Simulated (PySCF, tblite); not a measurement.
# CH₃Cl: fragmentation of the cation, part 4 of 4

tblite 0.8.0 and PySCF 2.14.0. Atoms count from 0. The steps go on from the part before.

## (36) Relaxing the molecule with GFN2-xTB

This step treats HCl, `Cl`.

What the job is given:

```
{"job": {"kind": "relax", "xc": "GFN2-xTB", "basis": "xTB"}, "charge": 0, "multiplicity": 1}
Cl     1.652200     0.101300     0.030800
H      1.679900    -0.024300     1.354600
```

Standard output:

```text
step      E/eV     max force
  0    -137.46518    1.035
  1    -137.48808    0.498
  2    -137.49388    0.090
  3    -137.49406    0.006
```

The steps of the relaxation:

```
step  energy from step 0 (eV)  largest force (eV/Å)
   0                   0.0000                1.0349
   1                  -0.0229                0.4983
   2                  -0.0287                0.0905
   3                  -0.0289                0.0061
```

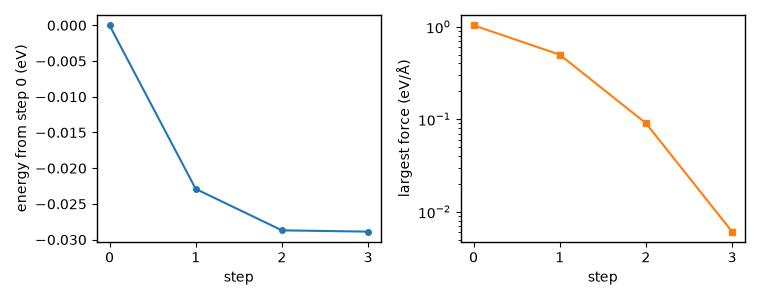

Energy and force, step by step.

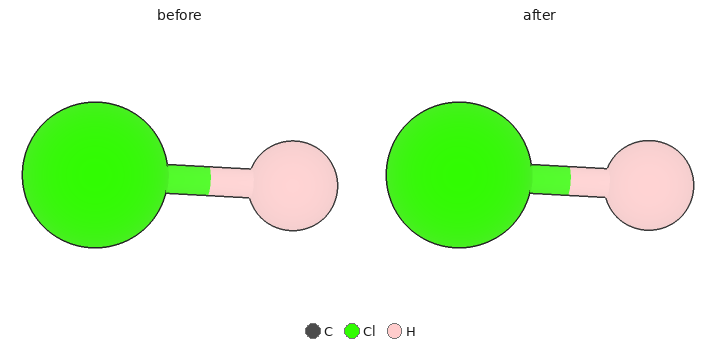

Before and after, at one scale.

The bond:

| bond | before (Å) | after (Å) | change (Å) |
| --- | --- | --- | --- |
| Cl0–H1 | 1.330 | 1.277 | -0.053 |

The next job starts from the end point, and lists it.

## (37) Vibrational analysis with GFN2-xTB

What the job is given:

```
{"job": {"kind": "ir", "xc": "GFN2-xTB", "basis": "xTB"}, "charge": 0, "multiplicity": 1}
Cl     1.652785     0.098847     0.057069
H      1.679325    -0.021851     1.328380
```

Standard output:

```text
mode    cm-1     km/mol
  1    2510.6    144.90
ZPE 15.017  H(298)-E 23.693  G(298)-E -31.946 kJ/mol  S 186.61 J/(mol K)
```

The strongest bands and the atoms that carry them (share of the mass-weighted mode):

```
cm⁻¹  km/mol    atoms
2511   144.9  H1 97 %
```

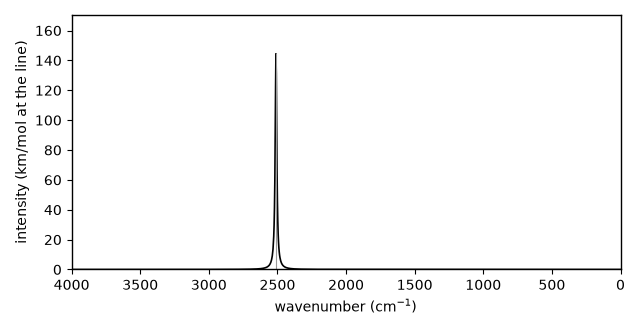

The infrared spectrum from these modes, unscaled. Lines are broadened to a width of 14 cm⁻¹ (Lorentzian).

## (38) Optimising the geometry at PBE0-D3(BJ)/def2-SVP

This step treats HCl, `Cl`.

What the job is given:

```
{"job": {"xc": "PBE0", "basis": "def2-SVP", "d3": "d3bj", "grid": 1, "kind": "geom"}, "charge": 0, "multiplicity": 1}
Cl     1.652785     0.098847     0.057069
H      1.679325    -0.021851     1.328380
```

Standard output:

```text
step   0  E = -460.50235953  max force = 0.005129
step   1  E = -460.50238926  max force = 0.002364
step   2  E = -460.50239774  max force = 0.000052
optimisation converged
```

Wall time 0.3 s (1 thread of Arm Neoverse V2, shared host).

Relaxation path:

| step | energy from step 0 (eV) | largest force component (eV/Å) |
| --- | --- | --- |
| 0 | 0.0000 | 0.2637 |
| 1 | -0.0008 | 0.1216 |
| 2 | -0.0010 | 0.0027 |

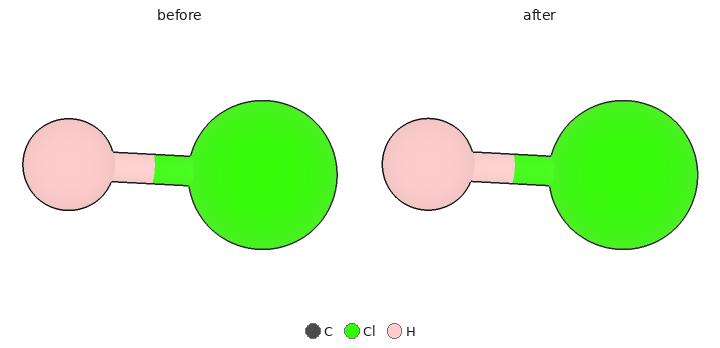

The geometry before (left) and after (right).

The bond:

| bond | before (Å) | after (Å) | change (Å) |
| --- | --- | --- | --- |
| Cl0–H1 | 1.277 | 1.285 | +0.008 |

The final coordinates are the input of the step that follows.

| at the end point | value |
| --- | --- |
| point group (found at 0.08 Å tolerance) | Cinfv |
| rotational constants (GHz, main isotopes) | 312.3, 312.3 |
| dipole moment (D) | 1.38 |

## (39) Harmonic vibrations (HCl): PBE0-D3(BJ)/def2-SVP

What the job is given:

```
{"job": {"xc": "PBE0", "basis": "def2-SVP", "d3": "d3bj", "grid": 2, "kind": "hessian"}, "charge": 0, "multiplicity": 1}
Cl     1.652272     0.100157     0.052841
H      1.679869    -0.023155     1.331909
```

Standard output:

```text
coarse grid: 2248 points
cycle   1  E = -460.4450189946  dE = -5.897e-02  |g| = 2.011e-01  |ddm| = 1.037e+00
cycle   2  E = -460.4502276658  dE = -5.209e-03  |g| = 1.668e-01  |ddm| = 4.397e-01
cycle   3  E = -460.4578072481  dE = -7.580e-03  |g| = 6.097e-03  |ddm| = 1.977e-01
cycle   4  E = -460.4578148079  dE = -7.560e-06  |g| = 2.047e-03  |ddm| = 6.006e-03
final grid: 17120 points
cycle   5  E = -460.5023880681  dE = -2.667e-06  |g| = 1.908e-03  |ddm| = 5.722e-03
cycle   6  E = -460.5023886363  dE = -5.682e-07  |g| = 1.187e-03  |ddm| = 3.334e-03
cycle   7  E = -460.5023889755  dE = -3.392e-07  |g| = 8.978e-06  |ddm| = 1.227e-03
cycle   8  E = -460.5023889756  dE = -1.910e-11  |g| = 3.280e-06  |ddm| = 1.460e-05
converged SCF energy = -460.5023889756

mode    cm-1
  1    3016.1
ZPE 18.040  H(298)-E 26.717  G(298)-E -28.953 kJ/mol  S 186.72 J/(mol K)
```

Wall time 0.72 s (1 thread of Arm Neoverse V2, shared host).

Zero-point energy 18.04 kJ/mol (xTB gave 15.02).

## (40) Single point (HCl): wB97X-D3(BJ)/def2-TZVP

Geometry: PBE0-D3(BJ)/def2-SVP.

What the job is given:

```
{"job": {"kind": "sp", "xc": "wB97X", "basis": "def2-TZVP", "d3": "d3bj", "grid": 2}, "charge": 0, "multiplicity": 1}
Cl     1.652272     0.100157     0.052841
H      1.679869    -0.023155     1.331909
```

Standard output:

```text
coarse grid: 2248 points
cycle   1  E = -460.8114522188  dE = -8.771e-02  |g| = 2.208e-01  |ddm| = 7.782e-01
cycle   2  E = -460.8242360826  dE = -1.278e-02  |g| = 1.336e-01  |ddm| = 2.923e-01
cycle   3  E = -460.8282034930  dE = -3.967e-03  |g| = 1.340e-02  |ddm| = 9.496e-02
cycle   4  E = -460.8282470837  dE = -4.359e-05  |g| = 3.339e-03  |ddm| = 1.008e-02
cycle   5  E = -460.8282534492  dE = -6.366e-06  |g| = 7.080e-04  |ddm| = 4.715e-03
final grid: 17120 points
cycle   6  E = -460.8248355020  dE = -8.226e-06  |g| = 4.416e-03  |ddm| = 7.359e-03
cycle   7  E = -460.8248364716  dE = -9.696e-07  |g| = 2.081e-03  |ddm| = 2.997e-03
cycle   8  E = -460.8248368388  dE = -3.672e-07  |g| = 8.568e-05  |ddm| = 1.214e-03
cycle   9  E = -460.8248368405  dE = -1.656e-09  |g| = 1.946e-05  |ddm| = 7.658e-05
converged SCF energy = -460.8248368405
```

Run time: 0.19 s. Hardware: 1 thread of Arm Neoverse V2, shared host.

## (41) Single point (CH₂+ (doublet)): wB97X-D3(BJ)/def2-TZVP

Geometry: PBE0-D3(BJ)/def2-SVP.

What the job is given:

```
{"job": {"kind": "sp", "xc": "wB97X", "basis": "def2-TZVP", "d3": "d3bj", "grid": 2}, "charge": 1, "multiplicity": 2}
C     -0.261694     0.172684     0.339230
H     -0.615478    -0.834107     0.034341
H     -0.496086     1.248848     0.202702
```

Standard output:

```text
coarse grid: 2328 points
cycle   1  E = -38.7346791440  dE =  1.971e-01  |g| = 2.976e-01  |ddm| = 7.388e-01
cycle   2  E = -38.7981049655  dE = -6.343e-02  |g| = 1.217e-01  |ddm| = 3.386e-01
cycle   3  E = -38.8045392173  dE = -6.434e-03  |g| = 1.571e-02  |ddm| = 9.325e-02
cycle   4  E = -38.8048331958  dE = -2.940e-04  |g| = 3.941e-03  |ddm| = 2.973e-02
cycle   5  E = -38.8048588344  dE = -2.564e-05  |g| = 1.128e-03  |ddm| = 7.276e-03
cycle   6  E = -38.8048608911  dE = -2.057e-06  |g| = 1.792e-04  |ddm| = 1.964e-03
final grid: 21952 points
cycle   7  E = -38.8020527474  dE = -5.493e-06  |g| = 5.557e-04  |ddm| = 3.587e-03
cycle   8  E = -38.8020529926  dE = -2.452e-07  |g| = 1.912e-04  |ddm| = 5.173e-04
cycle   9  E = -38.8020530349  dE = -4.237e-08  |g| = 7.443e-05  |ddm| = 2.199e-04
cycle  10  E = -38.8020530434  dE = -8.500e-09  |g| = 2.155e-05  |ddm| = 1.128e-04
converged SCF energy = -38.8020530434
```

Run time: 0.32 s. Hardware: 1 thread of Arm Neoverse V2, shared host.

## (42) Fragmentation of the cation: wB97X-D3(BJ)/def2-TZVP

This step combines the energies above: geometries from PBE0-D3(BJ)/def2-SVP, zero-point and thermal terms from PBE0-D3(BJ)/def2-SVP.

What the job is given:

```
{"job": {"kind": "ms", "cap": 8, "geom": {"xc": "PBE0", "basis": "def2-SVP", "d3": "d3bj", "grid": 1}, "hess": 1, "level": {"xc": "wB97X", "basis": "def2-TZVP", "d3": "d3bj"}}, "charge": 0, "multiplicity": 1}
C     -0.135067    -0.007836    -0.010637
Cl     1.635993     0.107458     0.036092
H     -0.431346    -0.657895    -0.843278
H     -0.492714    -0.430156     0.936672
H     -0.556491     0.995002    -0.153420
```

Output (the driver's rows laid out field by field):

```text
fragmentation thresholds of the radical cation, wB97X-D3(BJ)/def2-TZVP // PBE0-D3(BJ)/def2-SVP

row 1
  mz                      49
  route                   bond cut
  ion                     formula CH2Cl, charge 1, multiplicity 1, smiles C=[Cl+], kept yes, pieces 1, point_group C2v
  lost                    formula H, charge 0, multiplicity 2, smiles [H], kept yes, pieces 1
  threshold_ev            12.995
  electronic_ev           13.3365
  enthalpy                1259.79

row 2
  mz                      15
  route                   bond cut
  ion                     formula CH3, charge 1, multiplicity 1, smiles [CH3+], kept yes, pieces 1, point_group D3h
  lost                    formula Cl, charge 0, multiplicity 2, smiles [Cl], kept yes, pieces 1
  threshold_ev            13.4572
  electronic_ev           13.635
  enthalpy                1304.21

row 3
  mz                      48
  route                   H2 lost
  ion                     formula CHCl, charge 1, multiplicity 2, smiles [CH]=[Cl+], kept yes, pieces 1, point_group Cs
  lost                    formula H2, charge 0, multiplicity 1, smiles [H][H], kept yes, pieces 1, point_group Dinfh
  threshold_ev            13.3678
  electronic_ev           13.8016
  enthalpy                1298.2

row 4
  mz                      14
  route                   bond cut, hydrogen moved
  ion                     formula CH2, charge 1, multiplicity 2, smiles [CH2+], kept yes, pieces 1, point_group C2v
  lost                    formula ClH, charge 0, multiplicity 1, smiles Cl, kept yes, pieces 1, point_group Cinfv
  threshold_ev            14.3409
  electronic_ev           14.7347
  enthalpy                1392.04
```

Run time: 74 s. Hardware: 1 thread of Arm Neoverse V2, shared host.

Some single points behind these values are not shown above.

In short:

```csv
quantity,value
vertical ionisation,11.39 eV
adiabatic ionisation,11.19 eV
```

Thresholds above the neutral molecule, for the routes that were computed (an m/z can be reached lower by another route):

```csv
m/z,ion,lost,route,eV
49,C=[Cl+],[H],bond cut,12.99
48,[CH]=[Cl+],[H][H],H2 lost,13.37
15,[CH3+],[Cl],bond cut,13.46
14,[CH2+],Cl,"bond cut, hydrogen moved",14.34
```

## (43) Summary of results

The summary covers parts 1 to 4.

| quantity | value |
| --- | --- |
| strongest single infrared mode (GFN2-xTB) | 713 cm⁻¹, 23 km/mol |
| zero-point energy (GFN2-xTB) | 22.9 kcal/mol |
| point group | C3v |
| rotational constants (main isotopes) | 155.56, 13.36, 13.36 GHz |
| vertical ionisation (step 42, wB97X-D3(BJ)/def2-TZVP) | 11.39 eV |
| adiabatic ionisation (step 42, wB97X-D3(BJ)/def2-TZVP) | 11.19 eV |
| lowest fragment | m/z 49 at 12.99 eV |

All 9 modes are real, so the xTB geometry is a minimum. The strongest single mode, at 713 cm⁻¹, moves mainly C0. GFN2-xTB is a fitted tight-binding method: band positions and strengths are rough. Its intensities can rank the bands wrongly. Over 2 steps the energy fell by 0.009 eV; of the close pairs, C0–H4 changed most, 1.086 to 1.097 Å (PBE0/def2-SVP). At wB97X-D3(BJ)/def2-TZVP the lowest of the channels listed gives m/z 49; these are thermochemical thresholds for the fragments as drawn, without barriers or kinetic shifts, and lower isomers or channels can be missing.

A measured vertical value is 11.29 eV (NIST CCCBDB values in ase.data.cccbdb_ip). The calculated vertical value at wB97X-D3(BJ)/def2-TZVP of 11.39 eV is off by +0.10 eV.

Measured adiabatic value: 11.26 eV (NIST CCCBDB values in ase.data.cccbdb_ip); the calculated adiabatic value at wB97X-D3(BJ)/def2-TZVP, 11.19 eV, differs by -0.07 eV.
